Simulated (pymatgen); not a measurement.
# What a change of the lattice constants does to the lines of NaTiS₂

NaTiS₂ (space group R3m, No. 160), with a = 3.513 Å and c = 20.371 Å (computed by DFT). Kinematic patterns for Cu Kα radiation (1.5418 Å), computed for this cell and for copies with all axes scaled by −2.0 % and −1.0 %.

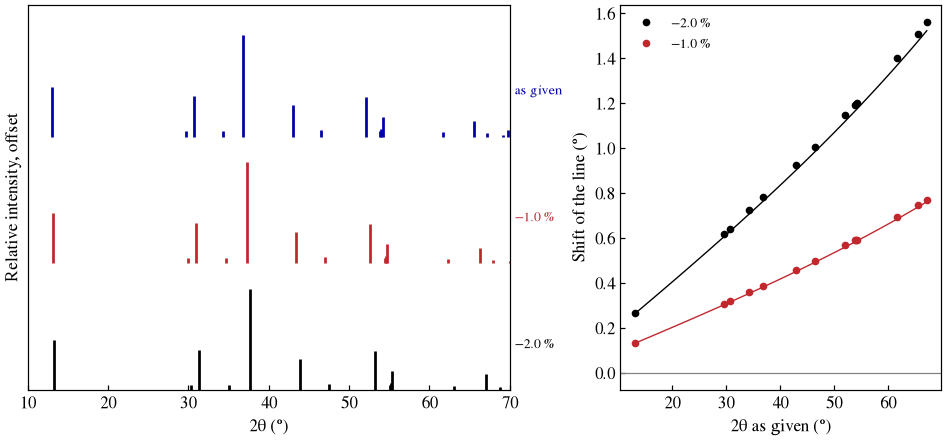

When every axis shrinks by 2.0 %, (003) at 13.04° moves by 0.27° and (1 0 13) at 67.20° by 1.56°. Differentiating Bragg's law gives Δ(2θ) = −2 tan θ · Δd/d (the curves on the right), so the same strain shifts lines at high angles most. That's why lattice constants are best taken from them. Whether NaTiS₂ takes this structure at room conditions isn't tested here.

Measured cost of the runs behind these results (pymatgen, X-ray powder pattern, NaTiS2): 3 runs, 2 to 2.1 s each, on 1 thread of Arm Neoverse N1, shared host.
